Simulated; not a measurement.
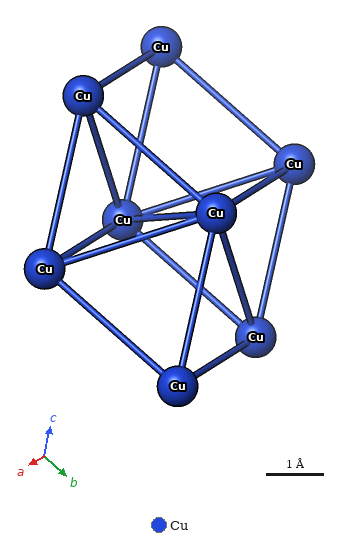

*The input geometry (ball-and-stick view of the cell of the calculation, seen slightly off an axis).*

**Cu: geometry relaxation**

The run: geometry relaxation of Cu (1 atom in the cell). Method and program: DFT PBE, scalar-relativistic, plane waves, PAW, no spin polarisation.

The structure was made by swapping elements on the sites of another compound; it need not be a known phase. It belongs to a series of runs on one base structure; here: Na -> Cu on all its sites, cell and atoms relaxed.

## What the program printed
```
Engine: dft, x86_64-unknown-linux-gnu
Pseudopotentials: kind: paw
Pseudopotential: Cu, paw, valence charge 19, recommended cutoff 420 eV (normal), Cu.paw
Functional definition: PBE
  parameter kappa = 0.804
  parameter beta = 0.06672455060314922
  exchange = pbe_x(kappa = kappa, mu = beta*pi^2/3)
  correlation = pbe_c(beta = beta)
Crystal: 1 atoms, lattice volume = 23.105 Å³
Basis set: ecut = 420 eV, 459 PW (Γ), exchange–correlation on 48×48×48 points (8 copies of the dense FFT grid, shifted against one another)
Bands: 14, of which v1, the nominal top of the filled ones, is band 10 counted from 1 (9 counted from 0)
Symmetry: 16 space group operations
Space group: I4/mmm (ITA 139), of the structure as read, at distance tolerance 2.8e-5 Å
k-points: 59 of 512
Non-local potential: Cu, projectors of the file, l = 0: 3, l = 1: 2, l = 2: 3, l = 3: 1
PAW form: soft (Blöchl's): semilocal exchange-correlation on the pseudo side does not see the compensation charge
PAW one-centre angular grid: Cu, 590 points (default); XC on 64 Gauss nodes
Initial density: superposition of atomic densities (neutral atoms: chi_scale 0, normalization atom), corrected by the library's trained network
Initial wavefunctions: pseudopotential atomic-orbital guess
Functional: x = pbe(κ = 0.804, μ = 0.2195149727645171), c = pbe(β = 0.06672455060314922)
SCF iter   1: F=—  HF=-6623.983607 eV  |F-HF|=—  |Δ(HF+E_count)|=         —  Δρ=1.28e-3  dr2=1.46e-4  ethr=1.77e-3  ⟨swp⟩=5.6  Hψ=4032  notcnv=0
preconditioner: auto → none  [insulator: Δε(μ)=0.296 eV  Ē_g=10.813 eV  σ=0.100 eV  W_gap=0.93  n_scr=8 (ndim 8)  ℏωp=25.6 eV  f_vac=0.000  D(μ)=0.36/eV (n_scr^D=0)  ε∞_Penn≈6.6]
SCF iter   2: F=—  HF=-6623.983517 eV  |F-HF|=—  |Δ(HF+E_count)|=   8.95e-5  Δρ=4.46e-4  dr2=1.59e-5  ethr=7.69e-7  ⟨swp⟩=2.0  Hψ=1650  notcnv=0
SCF iter   3: F=—  HF=-6623.983494 eV  |F-HF|=—  |Δ(HF+E_count)|=   2.37e-5  Δρ=3.19e-4  dr2=1.15e-5  ethr=8.36e-8  ⟨swp⟩=2.0  Hψ=1129  notcnv=0
iter 4 did not close the SCF: its close was put off for the readings that it lacked (scf_convergence_deferred on its scf_iter line)
SCF iter   4: F=-6623.983492 eV  HF=-6623.983492 eV  |F-HF|=3.72e-8  |Δ(HF+E_count)|=   2.14e-6  Δρ=1.28e-5  dr2=1.22e-8  ethr=6.05e-8  ⟨swp⟩=2.0  Hψ=1073  notcnv=0
iter 5 did not close the SCF: its close was put off for the readings that it lacked (scf_convergence_deferred on its scf_iter line)
SCF iter   5: F=-6623.983492 eV  HF=-6623.983492 eV  |F-HF|=4.15e-9  |Δ(HF+E_count)|=   2.02e-8  Δρ=4.18e-6  dr2=2.93e-9  ethr=6.44e-11  ⟨swp⟩=2.0  Hψ=1359  notcnv=0
SCF iter   6: F=-6623.983492 eV  HF=-6623.983492 eV  |F-HF|=3.55e-11  |Δ(HF+E_count)|=  2.86e-10  Δρ=3.98e-7  dr2=3.21e-11  ethr=1.54e-11  ⟨swp⟩=2.6  Hψ=2510  notcnv=0
SCF 1 converged in 6 iterations: F = -6623.983492 eV  dr2 = 3.21e-11
  greatest PAW one-centre occupation: 1.000 electrons in one spin orbital (limit 2), on the Cu atom at site 0 (counted from 0), in its partial waves of l = 0
relax step   1: F+E_penalty+E_count = -6623.98349164 eV  Δ(F+E_penalty+E_count) = +0.000e0 eV  max|allowed force component| = 0.000e0 eV/Å  Δτ_max = 0.0000 Å  P = -16.942 GPa  Ω = 23.105 Å³  (6 SCF iters, dr2 threshold 1.00e-7 eV, accepted)
Crystal: 1 atoms, lattice volume = 19.896 Å³
Basis set: ecut = 420 eV, 387 PW (Γ), exchange–correlation on 48×48×48 points (8 copies of the dense FFT grid, shifted against one another)
Initial density: handed on by an earlier stage of this run
Initial wavefunctions: those handed on with the density
iter 1 solved again at ethr=1.02e-3 eV; its pass at ethr=3.10e-3 eV (dr2=1.93e-1 eV) is discarded
SCF iter   1: F=—  HF=-6624.381053 eV  |F-HF|=—  |Δ(HF+E_count)|=         —  Δρ=3.79e-2  dr2=1.94e-1  ethr=1.02e-3  ⟨swp⟩=1.0  Hψ=5408  notcnv=0
preconditioner: auto → none  [insulator: Δε(μ)=0.223 eV  Ē_g=11.652 eV  σ=0.100 eV  W_gap=0.87  n_scr=8 (ndim 8)  ℏωp=27.6 eV  f_vac=0.000  D(μ)=0.41/eV (n_scr^D=0)  ε∞_Penn≈6.6]
SCF iter   2: F=—  HF=-6624.349305 eV  |F-HF|=—  |Δ(HF+E_count)|=   3.17e-2  Δρ=6.44e-3  dr2=7.89e-3  ethr=1.02e-3  ⟨swp⟩=2.7  Hψ=1307  notcnv=0
SCF iter   3: F=—  HF=-6624.347997 eV  |F-HF|=—  |Δ(HF+E_count)|=   1.31e-3  Δρ=2.64e-3  dr2=1.20e-3  ethr=4.15e-5  ⟨swp⟩=1.0  Hψ=1042  notcnv=0
SCF iter   4: F=—  HF=-6624.347881 eV  |F-HF|=—  |Δ(HF+E_count)|=   1.16e-4  Δρ=2.12e-4  dr2=5.33e-6  ethr=6.34e-6  ⟨swp⟩=1.1  Hψ=841  notcnv=0
SCF iter   5: F=—  HF=-6624.347877 eV  |F-HF|=—  |Δ(HF+E_count)|=   3.20e-6  Δρ=2.95e-5  dr2=1.16e-7  ethr=2.81e-8  ⟨swp⟩=2.0  Hψ=1130  notcnv=0
SCF iter   6: F=-6624.347877 eV  HF=-6624.347877 eV  |F-HF|=1.39e-9  |Δ(HF+E_count)|=   1.79e-8  Δρ=2.75e-6  dr2=1.10e-9  ethr=5.26e-10  ⟨swp⟩=3.5  Hψ=2274  notcnv=0
SCF 2 converged in 6 iterations: F = -6624.347877 eV  dr2 = 1.10e-9
relax step   2: F+E_penalty+E_count = -6624.34787730 eV  Δ(F+E_penalty+E_count) = -3.644e-1 eV  max|allowed force component| = 0.000e0 eV/Å  Δτ_max = 0.0000 Å  P = -19.192 GPa  Ω = 19.896 Å³  energy of the carried Pulay correction = +1.227e-3 eV  (6 SCF iters, dr2 threshold 1.00e-7 eV, accepted)
Crystal: 1 atoms, lattice volume = 16.999 Å³
Basis set: ecut = 420 eV, 331 PW (Γ), exchange–correlation on 48×48×48 points (8 copies of the dense FFT grid, shifted against one another)
iter 1 solved again at ethr=1.40e-3 eV; its pass at ethr=3.10e-3 eV (dr2=2.67e-1 eV) is discarded
SCF iter   1: F=—  HF=-6624.751181 eV  |F-HF|=—  |Δ(HF+E_count)|=         —  Δρ=4.87e-2  dr2=2.68e-1  ethr=1.40e-3  ⟨swp⟩=1.0  Hψ=5445  notcnv=0
preconditioner: auto → none  [insulator: Δε(μ)=0.238 eV  Ē_g=12.965 eV  σ=0.100 eV  W_gap=0.80  n_scr=8 (ndim 8)  ℏωp=29.9 eV  f_vac=0.000  D(μ)=0.62/eV (n_scr^D=0)  ε∞_Penn≈6.3]
SCF iter   2: F=—  HF=-6624.705822 eV  |F-HF|=—  |Δ(HF+E_count)|=   4.54e-2  Δρ=5.94e-3  dr2=5.87e-3  ethr=1.40e-3  ⟨swp⟩=2.5  Hψ=1245  notcnv=0
SCF iter   3: F=—  HF=-6624.704536 eV  |F-HF|=—  |Δ(HF+E_count)|=   1.29e-3  Δρ=2.60e-3  dr2=1.02e-3  ethr=3.09e-5  ⟨swp⟩=1.0  Hψ=1098  notcnv=0
SCF iter   4: F=—  HF=-6624.704408 eV  |F-HF|=—  |Δ(HF+E_count)|=   1.28e-4  Δρ=2.19e-4  dr2=4.18e-6  ethr=5.38e-6  ⟨swp⟩=1.0  Hψ=826  notcnv=0
SCF iter   5: F=—  HF=-6624.704408 eV  |F-HF|=—  |Δ(HF+E_count)|=   9.30e-7  Δρ=3.34e-5  dr2=8.84e-8  ethr=2.20e-8  ⟨swp⟩=2.0  Hψ=1148  notcnv=0
SCF iter   6: F=-6624.704408 eV  HF=-6624.704408 eV  |F-HF|=1.16e-10  |Δ(HF+E_count)|=   8.69e-9  Δρ=1.90e-6  dr2=1.16e-10  ethr=4.65e-10  ⟨swp⟩=2.0  Hψ=2961  notcnv=0
SCF 3 converged in 6 iterations: F = -6624.704408 eV  dr2 = 1.16e-10
relax step   3: F+E_penalty+E_count = -6624.70440849 eV  Δ(F+E_penalty+E_count) = -3.565e-1 eV  max|allowed force component| = 0.000e0 eV/Å  Δτ_max = 0.0000 Å  P = -19.729 GPa  Ω = 16.999 Å³  energy of the carried Pulay correction = +2.503e-3 eV  (6 SCF iters, dr2 threshold 1.00e-7 eV, accepted)
Crystal: 1 atoms, lattice volume = 14.400 Å³
Basis set: ecut = 420 eV, 283 PW (Γ), exchange–correlation on 48×48×48 points (8 copies of the dense FFT grid, shifted against one another)
iter 1 solved again at ethr=1.56e-3 eV; its pass at ethr=3.10e-3 eV (dr2=2.97e-1 eV) is discarded
SCF iter   1: F=—  HF=-6625.062189 eV  |F-HF|=—  |Δ(HF+E_count)|=         —  Δρ=5.65e-2  dr2=2.98e-1  ethr=1.56e-3  ⟨swp⟩=1.0  Hψ=5505  notcnv=0
preconditioner: auto → none  [insulator: Δε(μ)=0.239 eV  Ē_g=14.538 eV  σ=0.100 eV  W_gap=0.80  n_scr=8 (ndim 8)  ℏωp=32.5 eV  f_vac=0.000  D(μ)=0.63/eV (n_scr^D=0)  ε∞_Penn≈6.0]
SCF iter   2: F=—  HF=-6625.007421 eV  |F-HF|=—  |Δ(HF+E_count)|=   5.48e-2  Δρ=6.86e-3  dr2=6.20e-3  ethr=1.56e-3  ⟨swp⟩=2.8  Hψ=1332  notcnv=0
SCF iter   3: F=—  HF=-6625.005580 eV  |F-HF|=—  |Δ(HF+E_count)|=   1.84e-3  Δρ=3.31e-3  dr2=1.29e-3  ethr=3.26e-5  ⟨swp⟩=2.1  Hψ=1416  notcnv=0
SCF iter   4: F=—  HF=-6625.005385 eV  |F-HF|=—  |Δ(HF+E_count)|=   1.95e-4  Δρ=3.01e-4  dr2=4.87e-6  ethr=6.77e-6  ⟨swp⟩=1.1  Hψ=854  notcnv=0
SCF iter   5: F=—  HF=-6625.005394 eV  |F-HF|=—  |Δ(HF+E_count)|=   8.54e-6  Δρ=2.00e-5  dr2=3.53e-8  ethr=2.56e-8  ⟨swp⟩=2.2  Hψ=1202  notcnv=0
SCF iter   6: F=-6625.005394 eV  HF=-6625.005394 eV  |F-HF|=2.55e-11  |Δ(HF+E_count)|=  5.25e-10  Δρ=1.41e-6  dr2=5.34e-11  ethr=1.86e-10  ⟨swp⟩=2.0  Hψ=2492  notcnv=0
SCF 4 converged in 6 iterations: F = -6625.005394 eV  dr2 = 5.34e-11
relax step   4: F+E_penalty+E_count = -6625.00539398 eV  Δ(F+E_penalty+E_count) = -3.010e-1 eV  max|allowed force component| = 0.000e0 eV/Å  Δτ_max = 0.0000 Å  P = -15.848 GPa  Ω = 14.400 Å³  energy of the carried Pulay correction = +3.817e-3 eV  (6 SCF iters, dr2 threshold 1.00e-7 eV, accepted)
Crystal: 1 atoms, lattice volume = 12.049 Å³
Basis set: ecut = 420 eV, 259 PW (Γ), exchange–correlation on 48×48×48 points (8 copies of the dense FFT grid, shifted against one another)
iter 1 solved again at ethr=1.60e-3 eV; its pass at ethr=3.10e-3 eV (dr2=3.04e-1 eV) is discarded
SCF iter   1: F=—  HF=-6625.210599 eV  |F-HF|=—  |Δ(HF+E_count)|=         —  Δρ=6.33e-2  dr2=3.05e-1  ethr=1.60e-3  ⟨swp⟩=1.0  Hψ=5587  notcnv=0
preconditioner: auto → none  [insulator: Δε(μ)=0.130 eV  Ē_g=16.475 eV  σ=0.100 eV  W_gap=0.63  n_scr=0 (ndim 8)  ℏωp=35.5 eV  f_vac=0.000  D(μ)=1.03/eV (n_scr^D=14)  ε∞_Penn≈5.6]
SCF iter   2: F=—  HF=-6625.149976 eV  |F-HF|=—  |Δ(HF+E_count)|=   6.06e-2  Δρ=6.53e-3  dr2=4.41e-3  ethr=1.60e-3  ⟨swp⟩=2.6  Hψ=1275  notcnv=0
SCF iter   3: F=—  HF=-6625.147897 eV  |F-HF|=—  |Δ(HF+E_count)|=   2.08e-3  Δρ=3.44e-3  dr2=1.12e-3  ethr=2.32e-5  ⟨swp⟩=2.1  Hψ=1482  notcnv=0
SCF iter   4: F=—  HF=-6625.147677 eV  |F-HF|=—  |Δ(HF+E_count)|=   2.20e-4  Δρ=3.71e-4  dr2=5.33e-6  ethr=5.89e-6  ⟨swp⟩=2.0  Hψ=1119  notcnv=0
SCF iter   5: F=—  HF=-6625.147664 eV  |F-HF|=—  |Δ(HF+E_count)|=   1.32e-5  Δρ=6.23e-5  dr2=2.31e-7  ethr=2.81e-8  ⟨swp⟩=2.0  Hψ=1144  notcnv=0
SCF iter   6: F=-6625.147664 eV  HF=-6625.147664 eV  |F-HF|=1.37e-9  |Δ(HF+E_count)|=   5.55e-8  Δρ=4.22e-6  dr2=1.07e-9  ethr=5.26e-10  ⟨swp⟩=5.2  Hψ=3766  notcnv=0
SCF 5 converged in 6 iterations: F = -6625.147664 eV  dr2 = 1.07e-9
relax step   5: F+E_penalty+E_count = -6625.14766354 eV  Δ(F+E_penalty+E_count) = -1.423e-1 eV  max|allowed force component| = 0.000e0 eV/Å  Δτ_max = 0.0000 Å  P = -0.255 GPa  Ω = 12.049 Å³  energy of the carried Pulay correction = +5.168e-3 eV  (6 SCF iters, dr2 threshold 1.00e-7 eV, accepted)
Basis set: ecut = 420 eV, 259 PW (Γ), exchange–correlation on 36×36×36 points (8 copies of the dense FFT grid, shifted against one another)
Initial wavefunctions: pseudopotential atomic-orbital guess (no wavefunctions were taken with the density)
iter 1 solved again at ethr=9.08e-8 eV; its pass at ethr=3.10e-3 eV (dr2=1.73e-5 eV) is discarded
SCF iter   1: F=—  HF=-6625.144426 eV  |F-HF|=—  |Δ(HF+E_count)|=         —  Δρ=7.27e-4  dr2=1.74e-5  ethr=9.08e-8  ⟨swp⟩=3.1  Hψ=6356  notcnv=0
preconditioner: auto → none  [insulator: Δε(μ)=0.254 eV  Ē_g=16.825 eV  σ=0.100 eV  W_gap=0.81  n_scr=0 (ndim 8)  ℏωp=35.5 eV  f_vac=0.000  D(μ)=0.62/eV (n_scr^D=8)  ε∞_Penn≈5.4]
SCF iter   2: F=—  HF=-6625.144438 eV  |F-HF|=—  |Δ(HF+E_count)|=   1.16e-5  Δρ=5.94e-4  dr2=1.79e-5  ethr=9.08e-8  ⟨swp⟩=2.0  Hψ=1329  notcnv=0
SCF iter   3: F=—  HF=-6625.144445 eV  |F-HF|=—  |Δ(HF+E_count)|=   7.16e-6  Δρ=2.47e-4  dr2=4.02e-6  ethr=9.08e-8  ⟨swp⟩=1.9  Hψ=966  notcnv=0
SCF iter   4: F=—  HF=-6625.144445 eV  |F-HF|=—  |Δ(HF+E_count)|=   2.96e-7  Δρ=3.04e-5  dr2=3.65e-8  ethr=2.11e-8  ⟨swp⟩=2.1  Hψ=1118  notcnv=0
SCF iter   5: F=—  HF=-6625.144441 eV  |F-HF|=—  |Δ(HF+E_count)|=   3.95e-6  Δρ=8.53e-7  dr2=4.99e-11  ethr=1.92e-10  ⟨swp⟩=2.5  Hψ=1350  notcnv=0
SCF iter   6: F=-6625.144441 eV  HF=-6625.144441 eV  |F-HF|=1.82e-12  |Δ(HF+E_count)|=  3.82e-11  Δρ=3.75e-8  dr2=5.53e-14  ethr=1.00e-12  ⟨swp⟩=2.2  Hψ=2479  notcnv=0
SCF 6 converged in 6 iterations: F = -6625.144441 eV  dr2 = 5.53e-14
relax step   6: F+E_penalty+E_count = -6625.14444131 eV  Δ(F+E_penalty+E_count) = +3.222e-3 eV  max|allowed force component| = 0.000e0 eV/Å  Δτ_max = 0.0000 Å  P = -0.281 GPa  Ω = 12.049 Å³  stress off target by 3.27e-1 GPa  SCF on the basis re-selected at this cell (its energy is not comparable with the rows above)  (6 SCF iters)
```

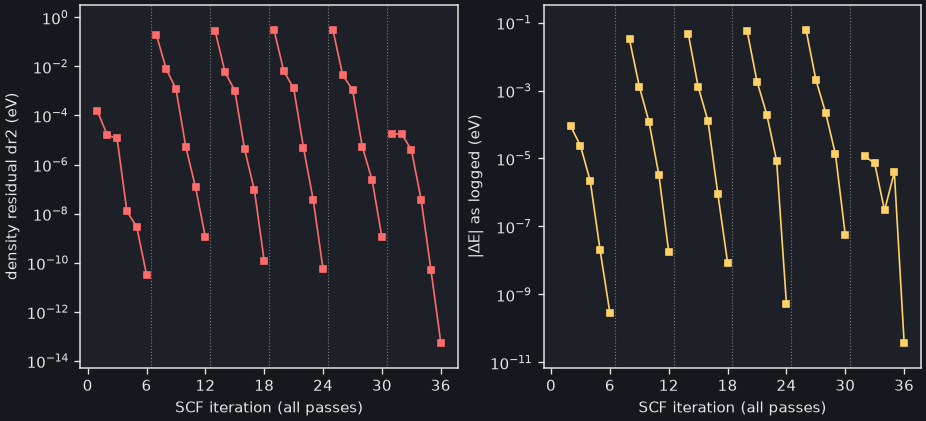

*Convergence of the self-consistent field: density residual dr2 and size of the energy change against the SCF iteration. The dotted lines part the SCF passes of the relaxation: geometry steps, rejected trials and re-solves on a re-selected basis.*

The 6 passes take 6 iterations each, 36 in all.

```
basis re-selected at this cell: Δ(F+E_penalty+E_count) = +3.222e-3 eV, ΔP = -0.026 GPa vs the last step (what re-selecting the basis moved, of the pressure what is left beyond the Pulay correction that the steps carried, after the strain that the cell walked since its last selection, with what the two solves' SCF thresholds leave and, on support functions, any second-order correction that the steps lacked; it is no measure of the basis error at this ecutwfc). The dense FFT grid was sized anew with the basis: this SCF ran on 18×18×18 points, the steps before it on 24×24×24, so part of this shift can come from that change (see relax.cell in the input reference). This SCF's stress stands 3.27e-1 GPa from its target on what of the cell is left free (relax.cell.stress_tol is 5.00e-1 GPa) and its largest allowed force component is 0.00e0 eV/Å (relax.f_tol is 5.00e-2 eV/Å): within both
SCF converged after 6 iterations
Free energy (F): -6625.144441 eV
Harris-Foulkes:  -6625.144441 eV  (|F-HF|=1.82e-12)
Internal energy: -6625.141349 eV  (E = F + TS)
E sigma→0 (E₀):  -6625.142895 eV
Entropy (-TS):   -0.003092 eV (-3.092 meV/atom)
Fermi energy:    16.279876 eV
--- Per-component energies (eV) ---
  E_band       = -366.173786
  E_kinetic    = 299.744721
  E_local      = -4087.514742  (includes V_loc(G=0)·N_el)
  E_nonlocal   = 390.093991
  E_hartree    = 1799.587913
  E_xc         = -89.410594
  E_vxc        = -115.371786  (∫ρ·V_xc dr)
  E_paw        = -1663.128302  (= ΣΔE_a)
  E_vpaw       = -452.302024  (= ΣTr[D̂ρ^β])
  E_aug_tail   = 0.000237  (compensation charges beyond the density's cutoff)
  E_ewald      = -3274.514572
  E_smearing   = -0.003092  (= −TS)
  E_closure    = -0.000000  (closes the sum)
  Σ components = -6625.144441   (vs F -6625.144441, Δ=0.00e0)
--- Forces (eV/Å), atoms counted from 1 ---
  atom   1  Cu     0.00000000    -0.00000000    -0.00000000
  max |Σ_I F_I| component: 6.16e-32 eV/Å
--- Stress (GPa, compression-positive) ---
       -0.326957      -0.000000      -0.000000
       -0.000000      -0.326957      -0.000000
        0.000000       0.000000      -0.189449
  P = ⅓ Tr σ = -0.2811 GPa (-2.811 kbar)
--- Band table (eV; the first three rows and the last of 59) ---
  k-point 0: bands = ["-96.1720", "-53.4896", "-53.4889", "-53.4889", "7.0837", "13.4031", "13.4031", "13.4248", "14.2083", "14.2287", "38.7860", "41.1302", "41.1302", "41.1413"]
  k-point 1: bands = ["-96.1694", "-53.5029", "-53.4952", "-53.4943", "7.8211", "13.1943", "13.5792", "13.5966", "14.0281", "14.3008", "37.0270", "37.2432", "37.2506", "39.0139"]
  k-point 2: bands = ["-96.1636", "-53.5366", "-53.5088", "-53.5075", "9.8133", "12.7041", "13.7563", "14.0591", "14.0655", "14.4887", "33.1665", "33.1685", "34.3963", "35.1224"]
  k-point 58: bands = ["-96.1552", "-53.5844", "-53.5276", "-53.5276", "11.5888", "12.0413", "14.7593", "14.9189", "14.9189", "17.8668", "23.3878", "29.1396", "29.1396", "33.6492"]
--- Relaxed structure (5 steps of the walk, 5 accepted, 1 SCFs on fresh bases) ---
  F+E_penalty+E_count = -6625.14444131 eV   max|allowed force component| = 0.000e0 eV/Å   (the final SCF, on the basis selected at the relaxed cell)
  cell:  # Å, volume = 12.0494 Å³
    - [-1.2885620774729556, 1.2885620774729556, 1.8142369339480542]
    - [1.2885620774729556, -1.2885620774729556, 1.8142369339480542]
    - [1.2885620774729556, 1.2885620774729556, -1.8142369339480542]
  atoms:
    - { symbol: Cu, position: [0.0, 0.0, 0.0] }
```

## Trajectory as extended XYZ (Å, eV, eV/Å), 6 frames, from step=1 to step=6
```
1
Lattice="-1.6032 1.6032 2.2473 1.6032 -1.6032 2.2473 1.6032 1.6032 -2.2473" Properties=species:S:1:pos:R:3:forces:R:3 step=1 energy=-6623.98349 pressure_GPa=-16.94
Cu    0.0000    0.0000    0.0000    0.0000   0.0000   0.0000
1
Lattice="-1.5250 1.5250 2.1387 1.5250 -1.5250 2.1387 1.5250 1.5250 -2.1387" Properties=species:S:1:pos:R:3:forces:R:3 step=2 energy=-6624.34788 pressure_GPa=-19.19
Cu    0.0000    0.0000    0.0000    0.0000   0.0000   0.0000
1
Lattice="-1.4469 1.4469 2.0301 1.4469 -1.4469 2.0301 1.4469 1.4469 -2.0301" Properties=species:S:1:pos:R:3:forces:R:3 step=3 energy=-6624.70441 pressure_GPa=-19.73
Cu    0.0000    0.0000    0.0000    0.0000   0.0000   0.0000
1
Lattice="-1.3687 1.3687 1.9217 1.3687 -1.3687 1.9217 1.3687 1.3687 -1.9217" Properties=species:S:1:pos:R:3:forces:R:3 step=4 energy=-6625.00539 pressure_GPa=-15.85
Cu    0.0000    0.0000    0.0000    0.0000   0.0000   0.0000
1
Lattice="-1.2886 1.2886 1.8142 1.2886 -1.2886 1.8142 1.2886 1.2886 -1.8142" Properties=species:S:1:pos:R:3:forces:R:3 step=5 energy=-6625.14766 pressure_GPa=-0.26
Cu    0.0000    0.0000    0.0000    0.0000   0.0000   0.0000
1
Lattice="-1.2886 1.2886 1.8142 1.2886 -1.2886 1.8142 1.2886 1.2886 -1.8142" Properties=species:S:1:pos:R:3:forces:R:3 step=6 energy=-6625.14444 pressure_GPa=-0.28
Cu    0.0000    0.0000    0.0000    0.0000   0.0000   0.0000
```

This output came from the following input.

## Input
```yaml
crystal:
  lattice:
    - [-1.60320305, 1.60320305, 2.2473255828]
    - [1.60320305, -1.60320305, 2.2473255828]
    - [1.60320305, 1.60320305, -2.2473255828]
  atoms:
    - { symbol: Cu, position: [0.0, 0.0, 0.0] }
basis:
  ecutwfc: 420
kpoints:
  mp_grid: { grid: [8, 8, 8] }
hamiltonian:
  xc: pbe
scf:
  occupations: { method: gaussian, width: 0.1 }
output:
  forces: true
  stress: true
  eigenvalues: true
relax:
  adjacent_minimum: "off"
  f_tol: 0.05
  max_steps: 60
  cell: { stress_tol: 0.5 }
```

Launch command:
```bash
dft run input.yaml --threads 1 --pin off --max-ram 1331MiB --backend cpu --events-out ev --progress --plain --runs-dir out
```

## Summary

```tsv
quantity	value
outcome	converged
space group (tolerance 0.01 Å)	I4/mmm (139)
electrons treated	19
free energy	−6625.1444 eV
Fermi energy	16.280 eV
gap on the k-point mesh	none (metallic)
pressure	−0.28 GPa
final volume	12.05 Å³
largest force (length of the vector) at the end	under 0.001 eV/Å
final cell	a = 2.571 Å, b = 2.571 Å, c = 2.571 Å, α = 119.85°, β = 119.85°, γ = 90.25°
hardware	1 thread of an x86-64 CPU, shared host
wall time	4.5 s
peak memory	0.35 GiB
```
